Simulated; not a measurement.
# Polarisability and absorbance of two-dimensional Ga2SeS (model structure)

A sheet has no bulk dielectric constant, so the results for Ga2SeS (model structure) are given per area. The structure is a model built here, which may or may not match a known phase.

Main program and level: unnamed code; DFT, PBE, plane-wave PAW, default files, scalar-relativistic, independent-particle optical response without local fields.

## (1) The structure

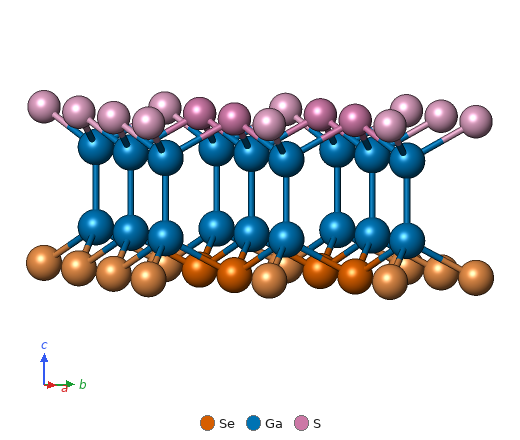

Start, viewed from the side, with the c axis up; selenium orange, gallium blue, sulfur pink. 2×2×1 cells are drawn. Some periodic images of atoms are drawn too.

The cell holds 4 atoms: 1 Se, 2 Ga and 1 S. Cell: a = 3.669 Å, b = 3.669 Å, c = 33.025 Å, α = 90.0°, β = 90.0°, γ = 60.0°. The Se of the upper face replaced by S in a single layer of GaSe. Vacuum lies along c. The height across the vacuum is the one that the program set for its solve, not the one typed.

## (2) Relaxation

The structure was built or cut out here, so it is relaxed before any spectrum is computed.

This step: DFT, PBE, plane-wave PAW, default files, scalar-relativistic, relaxation.

input.yaml reads:

```yaml
crystal:
  lattice:
    - [3.66890897, 0.0, 0.0]
    - [1.83445449, 3.17736837, 0.0]
    - [0.0, 0.0, 20.74487116]
  atoms:
    - { symbol: Se, position: [0.66666667, 0.66666667, 0.38882735] }
    - { symbol: Ga, position: [0.0, 0.0, 0.44290587] }
    - { symbol: Ga, position: [0.0, 0.0, 0.5570461] }
    - { symbol: S, position: [0.66666667, 0.66666667, 0.61117265] }
  periodic: [true, true, false]
kpoints:
  mp_grid: { grid: [8, 8, 1] }
scf:
  occupations: { method: fermi_dirac, width: 0.05 }
hamiltonian:
  xc: pbe
  pseudopotentials: { kind: paw }
output:
  forces: true
  stress: true
relax:
  f_tol: 0.02
  max_steps: 50
  cell: {}
```

Command:

```sh
> dft run input.yaml --threads 4 --pin off --max-ram 8192MiB --backend cpu --events-out ev --progress --plain --runs-dir out
```

Numbers of over 12 decimals in the logs are rounded to 6 here.

Output:

```text
Warning: crystal.periodic: the lattice vector that does not repeat stood 0.000° off the slab's normal, 20.745 Å along it as the deck builds it. The run solves the slab on a vector along the normal, 33.025 Å long, with every atom where it was (on the deck's vector they left 16.13 Å outside them, and the widest stretch free of ions among them is 2.37 Å). A fractional position that the run reports is one of the run's ce [...]
crystal.periodic: the lattice vector that does not repeat stood 0.000° off the slab's normal, 20.745 Å along it as the deck builds it. The run solves the slab on a vector along the normal, 33.025 Å long, with every atom where it was (on the deck's vector they left 16.13 Å outside them, and the widest stretch free of ions among them is 2.37 Å). A fractional position that the run reports is one of the run's cell, which [...]
Engine: dft, x86_64-unknown-linux-gnu
Pseudopotentials: kind: paw
Pseudopotential: Se, paw, valence charge 16, recommended cutoff 420 eV (normal), Se.paw
Pseudopotential: Ga, paw, valence charge 13, recommended cutoff 420 eV (normal), Ga.paw
Pseudopotential: S, paw, valence charge 6, recommended cutoff 420 eV (normal), S.paw
Functional definition: PBE
  parameter kappa = 0.804
  parameter beta = 0.066725
  exchange = pbe_x(kappa = kappa, mu = beta*pi^2/3)
  correlation = pbe_c(beta = beta)
Crystal: 4 atoms, lattice volume = 384.989 Å³
Basis set: ecut = 420 eV, 7491 PW (Γ), exchange–correlation on 50×50×450 points (8 copies of the dense FFT grid, shifted against one another)
Bands: 29, of which v1, the nominal top of the filled ones, is band 24 counted from 1 (23 counted from 0)
Symmetry: 6 space group operations
Space group: P3m1 (ITA 156), of the structure as read, at distance tolerance 7.3e-5 Å
k-points: 10 of 64 (time reversal used)
Non-local potential: Se, projectors of the file, l = 0: 2, l = 1: 2, l = 2: 3, l = 3: 1
Non-local potential: Ga, projectors of the file, l = 0: 2, l = 1: 2, l = 2: 3, l = 3: 1
Non-local potential: S, projectors of the file, l = 0: 2, l = 1: 2, l = 2: 2
PAW form: soft (Blöchl's): semilocal exchange-correlation on the pseudo side does not see the compensation charge
PAW one-centre angular grid: Se, 590 points (default); XC on 64 Gauss nodes
PAW one-centre angular grid: Ga, 590 points (default); XC on 64 Gauss nodes
PAW one-centre angular grid: S, 110 points (default); XC on 64 Gauss nodes
Initial density: superposition of atomic densities (neutral atoms: chi_scale 0, normalization atom), corrected by the library's trained network
Initial wavefunctions: pseudopotential atomic-orbital guess
Functional: x = pbe(κ = 0.804, μ = 0.219515), c = pbe(β = 0.066725)
SCF iter   1: F=—  HF=-13939.514937 eV  |F-HF|=—  |Δ(HF+E_count)|=         —  Δρ=9.59e-4  dr2=1.46e-2  ethr=1.77e-3  ⟨swp⟩=11.5  Hψ=1837  notcnv=0
preconditioner: auto → Resta (q_TF=auto, 1.928 Å⁻¹)  ε∞=1.7  [insulator: Δε(μ)=2.398 eV  Ē_g=14.342 eV  σ=0.050 eV  W_gap=1.00  n_scr=20 (ndim 8)  ℏωp=11.7 eV  f_vac=0.750  D(μ)=0.00/eV (n_scr^D=0)  ε∞_Penn≈1.7  vacuum switching on, ρ_ref=1.5e-2 e/Å³]
SCF iter   2: F=—  HF=-13939.517003 eV  |F-HF|=—  |Δ(HF+E_count)|=   2.07e-3  Δρ=8.67e-4  dr2=2.73e-2  ethr=3.04e-5  ⟨swp⟩=3.4  Hψ=655  notcnv=0  defer=7
SCF iter   3: F=—  HF=-13939.514023 eV  |F-HF|=—  |Δ(HF+E_count)|=   2.98e-3  Δρ=3.20e-4  dr2=1.26e-3  ethr=3.04e-5  ⟨swp⟩=2.4  Hψ=371  notcnv=0  defer=7
SCF iter   4: F=—  HF=-13939.514174 eV  |F-HF|=—  |Δ(HF+E_count)|=   1.50e-4  Δρ=1.13e-4  dr2=8.06e-5  ethr=2.63e-6  ⟨swp⟩=3.5  Hψ=493  notcnv=0  defer=7
SCF iter   5: F=—  HF=-13939.514171 eV  |F-HF|=—  |Δ(HF+E_count)|=   2.94e-6  Δρ=4.41e-5  dr2=1.55e-5  ethr=1.68e-7  ⟨swp⟩=2.9  Hψ=597  notcnv=0  defer=7
SCF iter   6: F=—  HF=-13939.514175 eV  |F-HF|=—  |Δ(HF+E_count)|=   4.01e-6  Δρ=1.40e-5  dr2=6.92e-7  ethr=3.22e-8  ⟨swp⟩=2.3  Hψ=361  notcnv=0  defer=7
SCF iter   7: F=—  HF=-13939.514176 eV  |F-HF|=—  |Δ(HF+E_count)|=   1.15e-6  Δρ=7.00e-6  dr2=1.15e-7  ethr=2.08e-10  ⟨swp⟩=7.0  Hψ=1495  notcnv=0
SCF iter   8: F=-13939.514176 eV  HF=-13939.514176 eV  |F-HF|=5.04e-8  |Δ(HF+E_count)|=   2.42e-7  Δρ=1.67e-6  dr2=8.16e-9  ethr=2.08e-10  ⟨swp⟩=5.0  Hψ=1161  notcnv=0
SCF 1 converged in 8 iterations: F = -13939.514176 eV  dr2 = 8.16e-9
  greatest PAW one-centre occupation: 1.000 electrons in one spin orbital (limit 2), on the Se atom at site 0 (counted from 0), in its partial waves of l = 2
relax step   1: F+E_penalty+E_count = -13939.51417633 eV  Δ(F+E_penalty+E_count) = +0.000e0 eV  max|allowed force component| = 1.213e0 eV/Å  Δτ_max = 0.0000 Å  P = +2.255 N/m  Ω = 384.989 Å³  fix = [c, alpha, beta]  reactions: c +0.000 N/m  (8 SCF iters, dr2 threshold 1.00e-7 eV, accepted)
Crystal: 4 atoms, lattice volume = 391.785 Å³
Basis set: ecut = 420 eV, 7683 PW (Γ), exchange–correlation on 50×50×450 points (8 copies of the dense FFT grid, shifted against one another)
Initial density: handed on by an earlier stage of this run
Initial wavefunctions: those handed on with the density
iter 1 solved again at ethr=2.65e-4 eV; its pass at ethr=3.10e-3 eV (dr2=1.27e-1 eV) is discarded
SCF iter   1: F=—  HF=-13939.649999 eV  |F-HF|=—  |Δ(HF+E_count)|=         —  Δρ=2.98e-3  dr2=1.29e-1  ethr=2.65e-4  ⟨swp⟩=2.2  Hψ=1801  notcnv=0
preconditioner: auto → Resta (q_TF=auto, 1.923 Å⁻¹)  ε∞=1.7  [insulator: Δε(μ)=2.199 eV  Ē_g=14.208 eV  σ=0.050 eV  W_gap=1.00  n_scr=20 (ndim 8)  ℏωp=11.6 eV  f_vac=0.747  D(μ)=0.00/eV (n_scr^D=0)  ε∞_Penn≈1.7  vacuum switching on, ρ_ref=1.5e-2 e/Å³]
SCF iter   2: F=—  HF=-13939.669187 eV  |F-HF|=—  |Δ(HF+E_count)|=   1.92e-2  Δρ=3.17e-3  dr2=3.24e-1  ethr=2.65e-4  ⟨swp⟩=5.5  Hψ=572  notcnv=0  defer=1  recentre
SCF iter   3: F=—  HF=-13939.635607 eV  |F-HF|=—  |Δ(HF+E_count)|=   3.36e-2  Δρ=1.83e-3  dr2=1.87e-2  ethr=2.65e-4  ⟨swp⟩=4.8  Hψ=531  notcnv=0  defer=7
SCF iter   4: F=—  HF=-13939.632642 eV  |F-HF|=—  |Δ(HF+E_count)|=   2.97e-3  Δρ=3.07e-4  dr2=2.76e-4  ethr=3.89e-5  ⟨swp⟩=3.4  Hψ=534  notcnv=0  defer=7
SCF iter   5: F=—  HF=-13939.632767 eV  |F-HF|=—  |Δ(HF+E_count)|=   1.25e-4  Δρ=1.24e-4  dr2=6.76e-5  ethr=5.74e-7  ⟨swp⟩=3.1  Hψ=616  notcnv=0  defer=7
SCF iter   6: F=—  HF=-13939.632759 eV  |F-HF|=—  |Δ(HF+E_count)|=   7.53e-6  Δρ=4.05e-5  dr2=1.35e-5  ethr=1.41e-7  ⟨swp⟩=3.3  Hψ=663  notcnv=0  defer=7
SCF iter   7: F=—  HF=-13939.632759 eV  |F-HF|=—  |Δ(HF+E_count)|=   7.46e-7  Δρ=1.47e-5  dr2=1.99e-6  ethr=2.81e-8  ⟨swp⟩=2.2  Hψ=517  notcnv=0  defer=7
SCF iter   8: F=-13939.632758 eV  HF=-13939.632758 eV  |F-HF|=9.27e-8  |Δ(HF+E_count)|=   2.93e-7  Δρ=5.42e-6  dr2=7.75e-8  ethr=8.33e-10  ⟨swp⟩=6.8  Hψ=1426  notcnv=0
SCF 2 converged in 8 iterations: F = -13939.632758 eV  dr2 = 7.75e-8
relax step   2: F+E_penalty+E_count = -13939.63275847 eV  Δ(F+E_penalty+E_count) = -1.186e-1 eV  max|allowed force component| = 2.143e-1 eV/Å  Δτ_max = 0.0967 Å  P = +0.545 N/m  Ω = 391.785 Å³  energy of the carried Pulay correction = -3.125e-4 eV  fix = [c, alpha, beta]  reactions: c +0.000 N/m  (8 SCF iters, dr2 threshold 4.00e-7 eV, accepted)
Crystal: 4 atoms, lattice volume = 395.072 Å³
Basis set: ecut = 420 eV, 7755 PW (Γ), exchange–correlation on 50×50×450 points (8 copies of the dense FFT grid, shifted against one another)
iter 1 solved again at ethr=1.41e-6 eV; its pass at ethr=3.10e-3 eV (dr2=6.76e-4 eV) is discarded
SCF iter   1: F=—  HF=-13939.637170 eV  |F-HF|=—  |Δ(HF+E_count)|=         —  Δρ=4.89e-4  dr2=5.92e-4  ethr=1.41e-6  ⟨swp⟩=3.3  Hψ=1921  notcnv=0
preconditioner: auto → Resta (q_TF=auto, 1.920 Å⁻¹)  ε∞=1.7  [insulator: Δε(μ)=2.047 eV  Ē_g=14.185 eV  σ=0.050 eV  W_gap=1.00  n_scr=20 (ndim 8)  ℏωp=11.5 eV  f_vac=0.748  D(μ)=0.00/eV (n_scr^D=0)  ε∞_Penn≈1.7  vacuum switching on, ρ_ref=1.5e-2 e/Å³]
SCF iter   2: F=—  HF=-13939.637127 eV  |F-HF|=—  |Δ(HF+E_count)|=   4.35e-5  Δρ=2.61e-4  dr2=4.86e-4  ethr=1.23e-6  ⟨swp⟩=2.0  Hψ=339  notcnv=0
SCF iter   3: F=—  HF=-13939.637157 eV  |F-HF|=—  |Δ(HF+E_count)|=   3.00e-5  Δρ=1.74e-4  dr2=7.03e-4  ethr=1.01e-6  ⟨swp⟩=2.0  Hψ=360  notcnv=0
SCF iter   4: F=—  HF=-13939.637084 eV  |F-HF|=—  |Δ(HF+E_count)|=   7.31e-5  Δρ=3.63e-5  dr2=4.36e-6  ethr=1.01e-6  ⟨swp⟩=2.2  Hψ=327  notcnv=0
SCF iter   5: F=—  HF=-13939.637062 eV  |F-HF|=—  |Δ(HF+E_count)|=   2.19e-5  Δρ=1.49e-5  dr2=1.36e-6  ethr=9.08e-9  ⟨swp⟩=3.0  Hψ=548  notcnv=0
SCF iter   6: F=-13939.637062 eV  HF=-13939.637062 eV  |F-HF|=7.16e-8  |Δ(HF+E_count)|=   2.62e-8  Δρ=6.47e-6  dr2=1.37e-7  ethr=8.33e-10  ⟨swp⟩=4.7  Hψ=1475  notcnv=0
SCF 3 converged in 6 iterations: F = -13939.637062 eV  dr2 = 1.37e-7
relax step   3: F+E_penalty+E_count = -13939.63706193 eV  Δ(F+E_penalty+E_count) = -4.303e-3 eV  max|allowed force component| = 4.899e-2 eV/Å  Δτ_max = 0.0127 Å  P = +0.230 N/m  Ω = 395.072 Å³  energy of the carried Pulay correction = -4.617e-4 eV  fix = [c, alpha, beta]  reactions: c +0.000 N/m  (6 SCF iters, dr2 threshold 4.00e-7 eV, accepted)
[...]
relax step   4: F+E_penalty+E_count = -13939.63744824 eV  Δ(F+E_penalty+E_count) = -3.863e-4 eV  max|allowed force component| = 5.126e-3 eV/Å  Δτ_max = 0.0064 Å  P = +0.026 N/m  Ω = 396.127 Å³  energy of the carried Pulay correction = -5.093e-4 eV  fix = [c, alpha, beta]  reactions: c +0.000 N/m  (6 SCF iters, dr2 threshold 1.50e-7 eV, accepted)
Initial wavefunctions: pseudopotential atomic-orbital guess (no wavefunctions were taken with the density)
iter 1 solved again at ethr=7.98e-7 eV; its pass at ethr=3.10e-3 eV (dr2=3.83e-4 eV) is discarded
SCF iter   1: F=—  HF=-13939.626191 eV  |F-HF|=—  |Δ(HF+E_count)|=         —  Δρ=2.58e-4  dr2=7.40e-6  ethr=7.98e-7  ⟨swp⟩=4.4  Hψ=2722  notcnv=0
preconditioner: auto → Resta (q_TF=auto, 1.919 Å⁻¹)  ε∞=1.7  [insulator: Δε(μ)=2.026 eV  Ē_g=14.163 eV  σ=0.050 eV  W_gap=1.00  n_scr=20 (ndim 8)  ℏωp=11.5 eV  f_vac=0.747  D(μ)=0.00/eV (n_scr^D=0)  ε∞_Penn≈1.7  vacuum switching on, ρ_ref=1.5e-2 e/Å³]
SCF iter   2: F=—  HF=-13939.633809 eV  |F-HF|=—  |Δ(HF+E_count)|=   7.62e-3  Δρ=1.30e-4  dr2=3.83e-6  ethr=1.54e-8  ⟨swp⟩=3.4  Hψ=652  notcnv=0
SCF iter   3: F=—  HF=-13939.636791 eV  |F-HF|=—  |Δ(HF+E_count)|=   2.98e-3  Δρ=5.72e-5  dr2=3.78e-6  ethr=7.98e-9  ⟨swp⟩=3.5  Hψ=530  notcnv=0
SCF iter   4: F=—  HF=-13939.637728 eV  |F-HF|=—  |Δ(HF+E_count)|=   9.37e-4  Δρ=1.94e-5  dr2=1.87e-6  ethr=7.88e-9  ⟨swp⟩=2.2  Hψ=359  notcnv=0
SCF iter   5: F=—  HF=-13939.637881 eV  |F-HF|=—  |Δ(HF+E_count)|=   1.52e-4  Δρ=7.57e-6  dr2=3.62e-8  ethr=3.89e-9  ⟨swp⟩=2.0  Hψ=333  notcnv=0
SCF iter   6: F=—  HF=-13939.637927 eV  |F-HF|=—  |Δ(HF+E_count)|=   4.67e-5  Δρ=2.03e-6  dr2=5.10e-9  ethr=7.53e-11  ⟨swp⟩=4.1  Hψ=718  notcnv=0
SCF iter   7: F=—  HF=-13939.637933 eV  |F-HF|=—  |Δ(HF+E_count)|=   5.58e-6  Δρ=5.70e-7  dr2=8.65e-10  ethr=1.06e-11  ⟨swp⟩=2.6  Hψ=514  notcnv=0
SCF iter   8: F=—  HF=-13939.637934 eV  |F-HF|=—  |Δ(HF+E_count)|=   9.27e-7  Δρ=1.31e-7  dr2=8.56e-11  ethr=1.80e-12  ⟨swp⟩=3.0  Hψ=565  notcnv=0
SCF iter   9: F=-13939.637934 eV  HF=-13939.637934 eV  |F-HF|=9.53e-9  |Δ(HF+E_count)|=   3.53e-9  Δρ=3.94e-8  dr2=7.07e-12  ethr=1.00e-12  ⟨swp⟩=8.5  Hψ=1731  notcnv=0
SCF 5 converged in 9 iterations: F = -13939.637934 eV  dr2 = 7.07e-12
relax step   5: F+E_penalty+E_count = -13939.63793390 eV  Δ(F+E_penalty+E_count) = -4.857e-4 eV  max|allowed force component| = 5.010e-3 eV/Å  Δτ_max = 0.0000 Å  P = +0.025 N/m  Ω = 396.127 Å³  fix = [c, alpha, beta]  reactions: c +0.000 N/m  stress off target by 2.46e-2 N/m on what of the cell is left free  SCF on the basis re-selected at this cell (its energy is not comparable with the rows above)  (9 SCF iters)
basis re-selected at this cell: Δ(F+E_penalty+E_count) = -4.857e-4 eV, ΔP = -0.002 N/m vs the last step (what re-selecting the basis moved, of the pressure what is left beyond the Pulay correction that the steps carried, after the strain that the cell walked since its last selection, with what the two solves' SCF thresholds leave and, on support functions, any second-order correction that the steps lacked; it is no m [...]
SCF converged after 9 iterations
Free energy (F): -13939.637934 eV
Harris-Foulkes:  -13939.637934 eV  (|F-HF|=9.53e-9)
Internal energy: -13939.637934 eV  (E = F + TS)
E sigma→0 (E₀):  -13939.637934 eV
Fermi energy:    -4.948815 eV
--- Per-component energies (eV) ---
  E_band       = -1128.160206
  E_kinetic    = 454.362400
  E_local      = -113571.870564  (includes V_loc(G=0)·N_el)
  E_nonlocal   = 282.664047
  E_hartree    = 56307.887138
  E_xc         = -338.169746
  E_vxc        = -299.720557  (∫ρ·V_xc dr)
  E_paw        = -6489.779169  (= ΣΔE_a)
  E_vpaw       = -609.368746  (= ΣTr[D̂ρ^β])
  E_aug_tail   = -0.000793  (compensation charges beyond the density's cutoff)
  E_ewald      = 49415.268752
  E_smearing   = -0.000000  (= −TS)
  E_closure    = -0.000000  (closes the sum)
  Σ components = -13939.637934   (vs F -13939.637934, Δ=0.00e0)
--- Forces (eV/Å), atoms counted from 1 ---
  atom   1  Se    -0.00000000     0.00000000     0.00173441
  atom   2  Ga     0.00000000     0.00000000     0.00501027
  atom   3  Ga    -0.00000000     0.00000000    -0.00288737
  atom   4  S     -0.00000000    -0.00000000    -0.00385700
  max |Σ_I F_I| component: 3.10e-7 eV/Å
--- 2D stress c σ (N/m, compression-positive) ---
        0.024640      -0.000000      -0.000000
       -0.000000       0.024640      -0.000000
       -0.000000      -0.000000       0.000000
  P = ½ c Tr σ = 0.0246 N/m
--- Relaxed structure (4 steps of the walk, 4 accepted, 1 SCFs on fresh bases) ---
  F+E_penalty+E_count = -13939.63793390 eV   max|allowed force component| = 5.010e-3 eV/Å   (the final SCF, on the basis selected at the relaxed cell)
  cell:  # Å, volume = 396.1269 Å³
    - [3.721604, -2.928212381713117e-9, 0]
    - [1.860802, 3.223003, 0]
    - [0, 0, 33.025049]
  atoms:
    - { symbol: Se, position: [0.666667, 0.666667, 0.241240] }
    - { symbol: Ga, position: [3.700743401643804e-17, -9.251858607474689e-18, 0.277967] }
    - { symbol: Ga, position: [3.700743401480776e-17, -9.251858607474689e-18, 0.352774] }
    - { symbol: S, position: [0.666667, 0.666667, 0.384300] }
```

It took 4.6 s on 4 threads of AMD EPYC 9R45, shared host; peak memory 0.75 GiB.

With the open boundary the program solves in a cell lengthened to 33.0 Å along the normal; volumes below are of that cell.

The steps of the relaxation:

| step | energy less that of the first step (eV) | largest force component (eV/Å) | volume (Å³) |
| --- | --- | --- | --- |
| 1 | 0.0000 | 1.2127 | 384.99 |
| 2 | -0.1186 | 0.2143 | 391.78 |
| 3 | -0.1229 | 0.0490 | 395.07 |
| 4 | -0.1233 | 0.0051 | 396.13 |
| 5* | -0.1238 | 0.0050 | 396.13 |

Relaxation steps marked * repeat the geometry before them on a plane-wave basis chosen anew for their cell, so energy and pressure can jump there.

The run keeps the 6 symmetry operations that it works with, so distortions that break them were not tested.

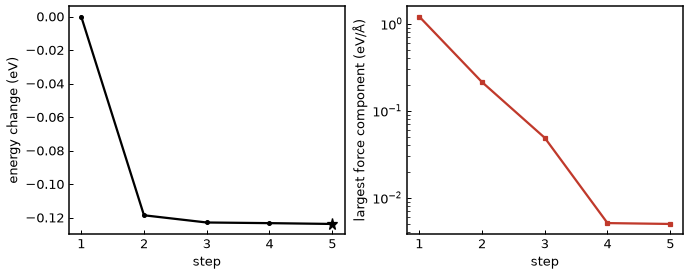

Energy and largest force along the relaxation. Stars mark steps on a basis chosen anew.

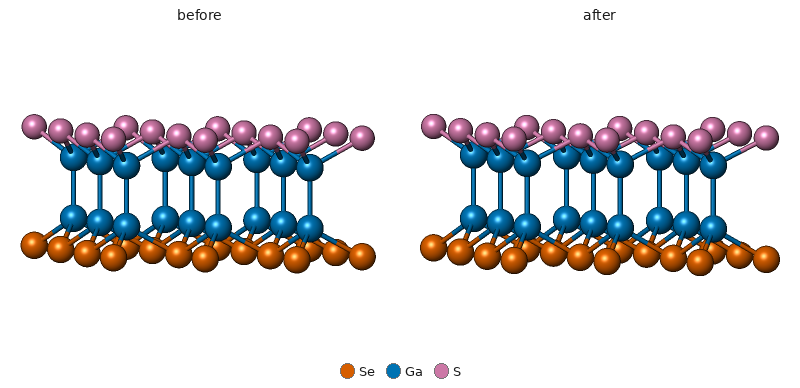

The structure before and after the relaxation, drawn at the same scale.

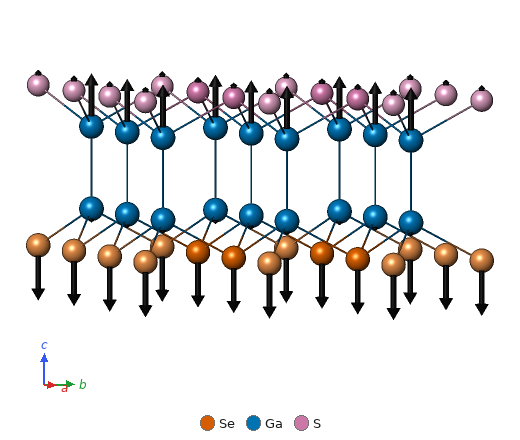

Displacements in the relaxation, exaggerated, measured against the changing cell; the longest in the cell stands for 0.10 Å. 2×2×1 cells are drawn. Some periodic images of atoms are drawn too.

| cell as run | before | after | change |
| --- | --- | --- | --- |
| a (Å) | 3.669 | 3.722 | +1.4 % |
| b (Å) | 3.669 | 3.722 | +1.4 % |

The atoms that moved most (Å, along periodic axes as changes of fractional coordinates times the final cell, across vacuum about the mean position):

| atom | dx | dy | dz | length |
| --- | --- | --- | --- | --- |
| Se1 | 0.000 | 0.000 | -0.099 | 0.099 |
| Ga3 | 0.000 | 0.000 | 0.095 | 0.095 |
| S4 | 0.000 | 0.000 | 0.013 | 0.013 |
| Ga2 | 0.000 | 0.000 | -0.008 | 0.008 |

Final coordinates:

```xyz
4
Lattice="3.7216 0.0000 0.0000 1.8608 3.2230 0.0000 0.0000 0.0000 33.0250" Properties=species:S:1:pos:R:3
Se    3.7216    2.1487    7.9670
Ga    0.0000    0.0000    9.1799
Ga    0.0000    0.0000   11.6504
S     3.7216    2.1487   12.6915
```

The relaxation ends with a largest force component of 0.0050 eV/Å.

(Continued in part 2 of 2.)

[Logs are printed without paths, hosts, clocks, repeated set-up lines and the standing remarks that a program may print on its own settings, such as how far it seeks lower states.]

[Hosts, paths, dates, database ids (printed as entryN), source tags and the programs' standing remarks are cut or masked in the printed files.]
